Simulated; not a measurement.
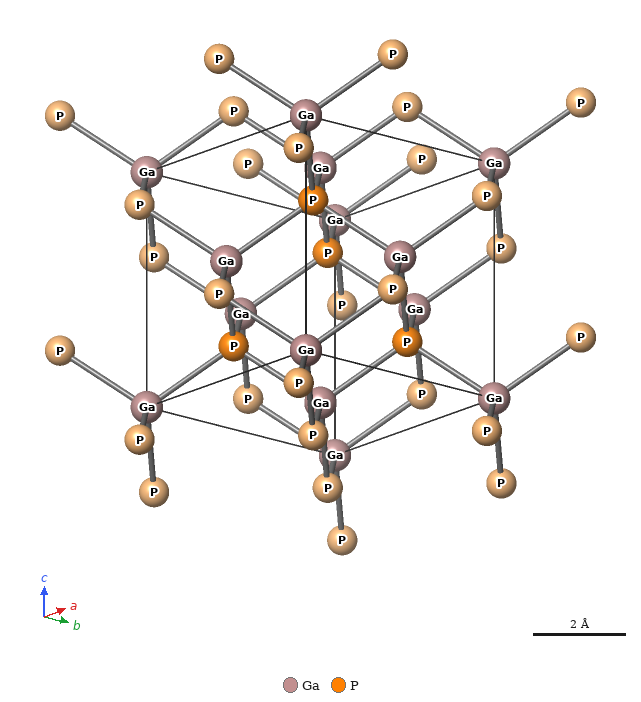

*The structure as given in the input (ball-and-stick view of the cell 4 times as large as that of the calculation, set on its symmetry axes, seen at an oblique angle; neighbours outside the cell are drawn fainter).*

Near neighbours in the crystal (not all of them lie inside the picture): Ga has 4 P at 2.33 Å; P has 4 Ga at 2.33 Å.

**Geometry relaxation of GaP (part 1 of 2)**

The run: geometry relaxation of GaP (F-43m, 2 atoms in the cell). Method and program: DFT LDA, scalar-relativistic, plane waves, PAW, no spin polarisation.

The structure derives from an entry of the Crystallography Open Database. It belongs to a series of runs on one base structure; here: relaxed at 16 GPa.

### The program's output
```
Engine: dft, x86_64-unknown-linux-gnu
Pseudopotentials: kind: paw
Pseudopotential: Ga, paw, valence charge 13, recommended cutoff 420 eV (normal), Ga.paw
Pseudopotential: P, paw, valence charge 5, recommended cutoff 420 eV (normal), P.paw
Functional definition: SPW92
  exchange = slater_x
  correlation = pw_c
Crystal: 2 atoms, lattice volume = 39.176 Å³
Basis set: ecut = 420 eV, 749 PW (Γ)
Bands: 13, of which v1, the nominal top of the filled ones, is band 9 counted from 1 (8 counted from 0)
Symmetry: 24 space group operations
Space group: F-43m (ITA 216), of the structure as read, at distance tolerance 3.4e-5 Å
k-points: 29 of 512 (time reversal used)
Non-local potential: Ga, projectors of the file, l = 0: 2, l = 1: 2, l = 2: 3, l = 3: 1
Non-local potential: P, projectors of the file, l = 0: 2, l = 1: 2, l = 2: 2
PAW form: soft (Blöchl's): semilocal exchange-correlation on the pseudo side does not see the compensation charge
PAW frozen core: Ga, regenerated for the run's functional, and the local potential with it (the file was generated under x = pbe(κ = 0.804, μ = 0.2195149727645171), c = pbe(β = 0.06672455060314922))
PAW frozen core: P, regenerated for the run's functional, and the local potential with it (the file was generated under x = pbe(κ = 0.804, μ = 0.2195149727645171), c = pbe(β = 0.06672455060314922))
PAW one-centre angular grid: Ga, 590 points (default); XC on 64 Gauss nodes
PAW one-centre angular grid: P, 110 points (default); XC on 64 Gauss nodes
Initial density: superposition of atomic densities (neutral atoms: chi_scale 0, normalization atom), corrected by the library's trained network
Initial wavefunctions: pseudopotential atomic-orbital guess
Functional: x = slater, c = lda
SCF iter   1: F=—  HF=-4433.771599 eV  |F-HF|=—  |Δ(HF+E_count)|=         —  Δρ=6.38e-3  dr2=1.57e-2  ethr=1.77e-3  ⟨swp⟩=5.0  Hψ=1993  notcnv=0  defer=50
preconditioner: auto → none  [insulator: Δε(μ)=1.372 eV  Ē_g=15.646 eV  n_scr=14 (ndim 8)  ℏωp=25.2 eV  f_vac=0.009  ε∞_Penn≈3.6]
SCF iter   2: F=—  HF=-4433.766048 eV  |F-HF|=—  |Δ(HF+E_count)|=   5.55e-3  Δρ=3.07e-3  dr2=1.57e-3  ethr=8.73e-5  ⟨swp⟩=2.8  Hψ=759  notcnv=0  defer=56
SCF iter   3: F=—  HF=-4433.765649 eV  |F-HF|=—  |Δ(HF+E_count)|=   3.98e-4  Δρ=9.71e-4  dr2=2.70e-4  ethr=8.70e-6  ⟨swp⟩=2.6  Hψ=729  notcnv=0  defer=56
SCF iter   4: F=—  HF=-4433.765550 eV  |F-HF|=—  |Δ(HF+E_count)|=   9.93e-5  Δρ=3.70e-4  dr2=2.36e-5  ethr=1.50e-6  ⟨swp⟩=2.0  Hψ=702  notcnv=0  defer=52
SCF iter   5: F=—  HF=-4433.765545 eV  |F-HF|=—  |Δ(HF+E_count)|=   5.26e-6  Δρ=1.94e-5  dr2=9.47e-8  ethr=1.31e-7  ⟨swp⟩=2.9  Hψ=645  notcnv=0  defer=46
SCF iter   6: F=-4433.765545 eV  HF=-4433.765545 eV  |F-HF|=5.20e-9  |Δ(HF+E_count)|=   1.44e-8  Δρ=4.00e-6  dr2=6.38e-9  ethr=5.26e-10  ⟨swp⟩=11.9  Hψ=3395  notcnv=0
SCF 1 converged in 6 iterations: F = -4433.765545 eV  dr2 = 6.38e-9
  greatest PAW one-centre occupation: 0.994 electrons in one spin orbital (limit 2), on the Ga atom at site 0 (counted from 0), in its partial waves of l = 2
relax step   1: F+E_penalty+E_count = -4433.76554487 eV  Δ(F+E_penalty+E_count) = +0.000e0 eV  max|allowed force component| = 2.683e-16 eV/Å  Δτ_max = 0.0000 Å  P = -0.005 GPa  Ω = 39.176 Å³  (6 SCF iters, dr2 threshold 1.00e-7 eV, accepted)
Crystal: 2 atoms, lattice volume = 34.610 Å³
Basis set: ecut = 420 eV, 645 PW (Γ)
Initial density: handed on by an earlier stage of this run
Initial wavefunctions: those handed on with the density
iter 1 solved again at ethr=1.62e-4 eV; its pass at ethr=3.10e-3 eV (dr2=2.92e-2 eV) is discarded
SCF iter   1: F=—  HF=-4433.591422 eV  |F-HF|=—  |Δ(HF+E_count)|=         —  Δρ=8.22e-3  dr2=2.92e-2  ethr=1.62e-4  ⟨swp⟩=1.6  Hψ=2468  notcnv=0  defer=48
preconditioner: auto → none  [insulator: Δε(μ)=1.252 eV  Ē_g=16.193 eV  n_scr=14 (ndim 8)  ℏωp=26.8 eV  f_vac=0.000  ε∞_Penn≈3.7]
SCF iter   2: F=—  HF=-4433.580666 eV  |F-HF|=—  |Δ(HF+E_count)|=   1.08e-2  Δρ=2.82e-3  dr2=2.47e-3  ethr=1.62e-4  ⟨swp⟩=2.9  Hψ=583  notcnv=0  defer=53
SCF iter   3: F=—  HF=-4433.579844 eV  |F-HF|=—  |Δ(HF+E_count)|=   8.22e-4  Δρ=1.10e-3  dr2=3.08e-4  ethr=1.37e-5  ⟨swp⟩=3.5  Hψ=737  notcnv=0  defer=57
SCF iter   4: F=—  HF=-4433.579733 eV  |F-HF|=—  |Δ(HF+E_count)|=   1.11e-4  Δρ=2.97e-4  dr2=1.60e-5  ethr=1.71e-6  ⟨swp⟩=2.0  Hψ=706  notcnv=0  defer=51
SCF iter   5: F=—  HF=-4433.579714 eV  |F-HF|=—  |Δ(HF+E_count)|=   1.87e-5  Δρ=8.76e-5  dr2=1.28e-6  ethr=8.88e-8  ⟨swp⟩=2.0  Hψ=638  notcnv=0  defer=40
SCF iter   6: F=-4433.579715 eV  HF=-4433.579714 eV  |F-HF|=5.38e-9  |Δ(HF+E_count)|=   1.21e-7  Δρ=1.11e-5  dr2=1.64e-8  ethr=1.11e-9  ⟨swp⟩=13.0  Hψ=3232  notcnv=0
SCF 2 converged in 6 iterations: F = -4433.579715 eV  dr2 = 1.64e-8
relax step   2: F+E_penalty+E_count = -4433.57971450 eV  Δ(F+E_penalty+E_count) = +1.858e-1 eV  max|allowed force component| = 1.249e-16 eV/Å  Δτ_max = 0.0000 Å  P = +14.688 GPa  Ω = 34.610 Å³  energy of the carried Pulay correction = +1.483e-3 eV  (6 SCF iters, dr2 threshold 2.00e-7 eV, accepted)
Crystal: 2 atoms, lattice volume = 34.253 Å³
iter 1 solved again at ethr=1.23e-6 eV; its pass at ethr=3.10e-3 eV (dr2=2.22e-4 eV) is discarded
SCF iter   1: F=—  HF=-4433.545510 eV  |F-HF|=—  |Δ(HF+E_count)|=         —  Δρ=7.82e-4  dr2=2.51e-4  ethr=1.23e-6  ⟨swp⟩=2.9  Hψ=2308  notcnv=0  defer=52
preconditioner: auto → none  [insulator: Δε(μ)=1.126 eV  Ē_g=16.272 eV  n_scr=14 (ndim 8)  ℏωp=26.9 eV  f_vac=0.000  ε∞_Penn≈3.7]
SCF iter   2: F=—  HF=-4433.545419 eV  |F-HF|=—  |Δ(HF+E_count)|=   9.09e-5  Δρ=2.56e-4  dr2=2.06e-5  ethr=1.23e-6  ⟨swp⟩=2.0  Hψ=546  notcnv=0  defer=48
SCF iter   3: F=—  HF=-4433.545417 eV  |F-HF|=—  |Δ(HF+E_count)|=   2.26e-6  Δρ=1.15e-4  dr2=3.17e-6  ethr=1.14e-7  ⟨swp⟩=2.0  Hψ=626  notcnv=0  defer=32
SCF iter   4: F=-4433.545415 eV  HF=-4433.545416 eV  |F-HF|=2.29e-7  |Δ(HF+E_count)|=   1.27e-6  Δρ=2.73e-5  dr2=1.40e-7  ethr=1.11e-9  ⟨swp⟩=12.2  Hψ=3546  notcnv=0
SCF 3 converged in 4 iterations: F = -4433.545415 eV  dr2 = 1.40e-7
relax step   3: F+E_penalty+E_count = -4433.54541542 eV  Δ(F+E_penalty+E_count) = +3.430e-2 eV  max|allowed force component| = 9.714e-17 eV/Å  Δτ_max = 0.0000 Å  P = +16.275 GPa  Ω = 34.253 Å³  energy of the carried Pulay correction = +1.606e-3 eV  (4 SCF iters, dr2 threshold 2.00e-7 eV, accepted)
Crystal: 2 atoms, lattice volume = 34.314 Å³
iter 1 solved again at ethr=3.74e-8 eV; its pass at ethr=3.10e-3 eV (dr2=6.73e-6 eV) is discarded
SCF iter   1: F=—  HF=-4433.551558 eV  |F-HF|=—  |Δ(HF+E_count)|=         —  Δρ=1.43e-4  dr2=7.63e-6  ethr=3.74e-8  ⟨swp⟩=2.0  Hψ=2175  notcnv=0  defer=8
preconditioner: auto → none  [insulator: Δε(μ)=1.120 eV  Ē_g=16.269 eV  n_scr=14 (ndim 8)  ℏωp=26.9 eV  f_vac=0.000  ε∞_Penn≈3.7]
SCF iter   2: F=—  HF=-4433.551556 eV  |F-HF|=—  |Δ(HF+E_count)|=   2.81e-6  Δρ=3.86e-5  dr2=5.35e-7  ethr=3.74e-8  ⟨swp⟩=3.0  Hψ=642  notcnv=0  defer=11
SCF iter   3: F=-4433.551555 eV  HF=-4433.551555 eV  |F-HF|=8.84e-8  |Δ(HF+E_count)|=   2.45e-7  Δρ=2.36e-5  dr2=1.11e-7  ethr=1.05e-9  ⟨swp⟩=12.0  Hψ=3257  notcnv=0
SCF 4 converged in 3 iterations: F = -4433.551555 eV  dr2 = 1.11e-7
  Residual-converged pass: ⟨swp⟩=1.1  Hψ=495  notcnv=0  max |occ|·‖R‖ = 7.1e-9 eV (tolerance 1.0e-8 eV)  dr2=1.11e-7  dr2_onsite=3.58e-8  max |Δocc| = 0.0e0
relax step   4: F+E_penalty+E_count = -4433.55155529 eV  Δ(F+E_penalty+E_count) = -6.140e-3 eV  max|allowed force component| = 4.713e-17 eV/Å  Δτ_max = 0.0000 Å  P = +15.998 GPa  Ω = 34.314 Å³  energy of the carried Pulay correction = +1.585e-3 eV  (3 SCF iters, dr2 threshold 1.89e-7 eV, accepted)
Initial wavefunctions: pseudopotential atomic-orbital guess (no wavefunctions were taken with the density)
iter 1 solved again at ethr=1.23e-7 eV; its pass at ethr=3.10e-3 eV (dr2=2.21e-5 eV) is discarded
SCF iter   1: F=—  HF=-4433.550405 eV  |F-HF|=—  |Δ(HF+E_count)|=         —  Δρ=1.45e-4  dr2=1.27e-6  ethr=1.23e-7  ⟨swp⟩=3.8  Hψ=3187  notcnv=0  defer=55
preconditioner: auto → none  [insulator: Δε(μ)=1.121 eV  Ē_g=16.268 eV  n_scr=14 (ndim 8)  ℏωp=26.9 eV  f_vac=0.000  ε∞_Penn≈3.7]
SCF iter   2: F=—  HF=-4433.550403 eV  |F-HF|=—  |Δ(HF+E_count)|=   1.58e-6  Δρ=1.03e-4  dr2=1.21e-6  ethr=7.08e-9  ⟨swp⟩=2.0  Hψ=600  notcnv=0  defer=46
SCF iter   3: F=—  HF=-4433.550404 eV  |F-HF|=—  |Δ(HF+E_count)|=   3.70e-7  Δρ=2.49e-5  dr2=1.27e-7  ethr=6.71e-9  ⟨swp⟩=2.0  Hψ=626  notcnv=0  defer=46
SCF iter   4: F=—  HF=-4433.550404 eV  |F-HF|=—  |Δ(HF+E_count)|=   1.42e-7  Δρ=3.73e-6  dr2=1.51e-9  ethr=7.05e-10  ⟨swp⟩=2.0  Hψ=638  notcnv=0  defer=46
SCF iter   5: F=—  HF=-4433.550404 eV  |F-HF|=—  |Δ(HF+E_count)|=  3.55e-10  Δρ=1.06e-6  dr2=9.29e-11  ethr=8.39e-12  ⟨swp⟩=3.3  Hψ=692  notcnv=0  defer=46
SCF iter   6: F=-4433.550404 eV  HF=-4433.550404 eV  |F-HF|=1.82e-12  |Δ(HF+E_count)|=  6.55e-11  Δρ=1.39e-7  dr2=1.37e-12  ethr=1.00e-12  ⟨swp⟩=9.8  Hψ=2863  notcnv=0
SCF 5 converged in 6 iterations: F = -4433.550404 eV  dr2 = 1.37e-12
relax step   5: F+E_penalty+E_count = -4433.55040351 eV  Δ(F+E_penalty+E_count) = +1.152e-3 eV  max|allowed force component| = 9.714e-17 eV/Å  Δτ_max = 0.0000 Å  P = +15.969 GPa  Ω = 34.314 Å³  stress off target by 3.05e-2 GPa  SCF on the basis re-selected at this cell (its energy is not comparable with the rows above)  (6 SCF iters)
basis re-selected at this cell: Δ(F+E_penalty+E_count) = +1.152e-3 eV, ΔP = -0.028 GPa vs the last step (what re-selecting the basis moved, of the pressure what is left beyond the Pulay correction that the steps carried, after the strain that the cell walked since its last selection, with what the two solves' SCF thresholds leave and, on support functions, any second-order correction that the steps lacked; it is no measure of the basis error at this ecutwfc). The dense FFT grid was sized anew with the basis: this SCF ran on 25×25×25 points, the steps before it on 27×27×27, so part of this shift can come from that change (see relax.cell in the input reference). This SCF's stress stands 3.05e-2 GPa from its target on what of the cell is left free (relax.cell.stress_tol is 2.00e-2 GPa) and its largest allowed force component is 9.71e-17 eV/Å (relax.f_tol is 1.00e-3 eV/Å): not within both, so this SCF does not close the relaxation
Crystal: 2 atoms, lattice volume = 34.308 Å³
iter 1 solved again at ethr=4.54e-10 eV; its pass at ethr=3.10e-3 eV (dr2=8.18e-8 eV) is discarded
SCF iter   1: F=—  HF=-4433.549733 eV  |F-HF|=—  |Δ(HF+E_count)|=         —  Δρ=1.50e-5  dr2=9.16e-8  ethr=4.54e-10  ⟨swp⟩=2.1  Hψ=2148  notcnv=0
SCF iter   2: F=—  HF=-4433.549733 eV  |F-HF|=—  |Δ(HF+E_count)|=   3.34e-8  Δρ=4.89e-6  dr2=7.47e-9  ethr=4.54e-10  ⟨swp⟩=2.0  Hψ=487  notcnv=0
SCF iter   3: F=-4433.549733 eV  HF=-4433.549733 eV  |F-HF|=1.16e-9  |Δ(HF+E_count)|=   2.66e-9  Δρ=2.23e-6  dr2=1.18e-9  ethr=1.29e-11  ⟨swp⟩=8.4  Hψ=2549  notcnv=0
SCF 6 converged in 3 iterations: F = -4433.549733 eV  dr2 = 1.18e-9
relax step   6: F+E_penalty+E_count = -4433.54973293 eV  Δ(F+E_penalty+E_count) = +6.706e-4 eV  max|allowed force component| = 8.789e-17 eV/Å  Δτ_max = 0.0000 Å  P = +16.000 GPa  Ω = 34.308 Å³  energy of the carried Pulay correction = +2.679e-6 eV  (3 SCF iters, dr2 threshold 2.33e-9 eV, accepted)
iter 1 solved again at ethr=1.29e-7 eV; its pass at ethr=3.10e-3 eV (dr2=2.33e-5 eV) is discarded
SCF iter   1: F=—  HF=-4433.549721 eV  |F-HF|=—  |Δ(HF+E_count)|=         —  Δρ=2.93e-6  dr2=1.90e-9  ethr=1.29e-7  ⟨swp⟩=3.8  Hψ=3175  notcnv=0  defer=55
eigensolver tolerance schedule: the retry pair's looser diagonalisation over-reported the residual by 12223.06 of it (diagonalisation noise at 1.04 of the residual, at the tolerance the schedule requests for it); recorded, not acted on — ethr = c·dr2/N_el stays at c = 1.0e-1
SCF iter   2: F=—  HF=-4433.549721 eV  |F-HF|=—  |Δ(HF+E_count)|=   1.70e-7  Δρ=1.11e-6  dr2=3.48e-10  ethr=1.06e-11  ⟨swp⟩=3.2  Hψ=760  notcnv=0  defer=48
SCF iter   3: F=—  HF=-4433.549721 eV  |F-HF|=—  |Δ(HF+E_count)|=  1.13e-10  Δρ=6.04e-7  dr2=5.98e-11  ethr=1.93e-12  ⟨swp⟩=2.0  Hψ=636  notcnv=0  defer=48
SCF iter   4: F=—  HF=-4433.549721 eV  |F-HF|=—  |Δ(HF+E_count)|=  1.00e-11  Δρ=1.31e-7  dr2=3.97e-12  ethr=1.00e-12  ⟨swp⟩=2.0  Hψ=555  notcnv=0  defer=48
SCF iter   5: F=-4433.549721 eV  HF=-4433.549721 eV  |F-HF|=9.09e-13  |Δ(HF+E_count)|=  9.09e-13  Δρ=5.35e-8  dr2=7.95e-13  ethr=1.00e-12  ⟨swp⟩=10.1  Hψ=2358  notcnv=0
SCF 7 converged in 5 iterations: F = -4433.549721 eV  dr2 = 7.95e-13
relax step   7: F+E_penalty+E_count = -4433.54972104 eV  Δ(F+E_penalty+E_count) = +1.189e-5 eV  max|allowed force component| = 5.089e-17 eV/Å  Δτ_max = 0.0000 Å  P = +16.000 GPa  Ω = 34.308 Å³  stress off target by 1.44e-4 GPa  SCF on the basis re-selected at this cell (its energy is not comparable with the rows above)  (5 SCF iters)
```

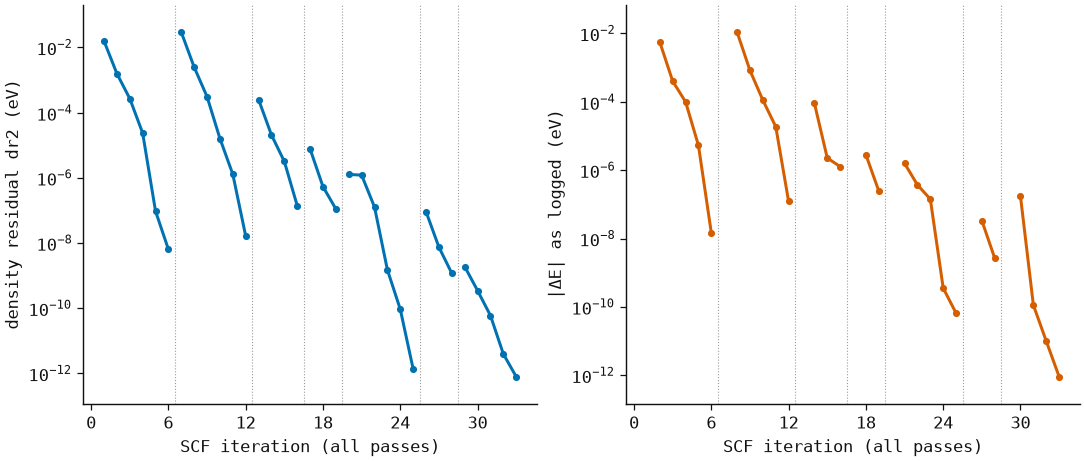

*Convergence of the self-consistent field: density residual dr2 and size of the energy change against the SCF iteration. The dotted lines part the SCF passes of the relaxation: geometry steps, rejected trials and re-solves on a re-selected basis.*

The 7 passes take 3 to 6 iterations each, 33 in all.

Run time: the LDA cell relaxation behind this (2 atoms in its input) took 32 s of wall time on one thread of Intel Xeon Platinum 8259CL (Skylake/Cascade Lake), with a peak memory of 0.37 GiB. Command: `dft run input.yaml --threads 1 --pin off --max-ram 3072MiB --backend cpu --events-out ev --progress --plain --runs-dir out`. The host was shared with other jobs. The program was a development build.
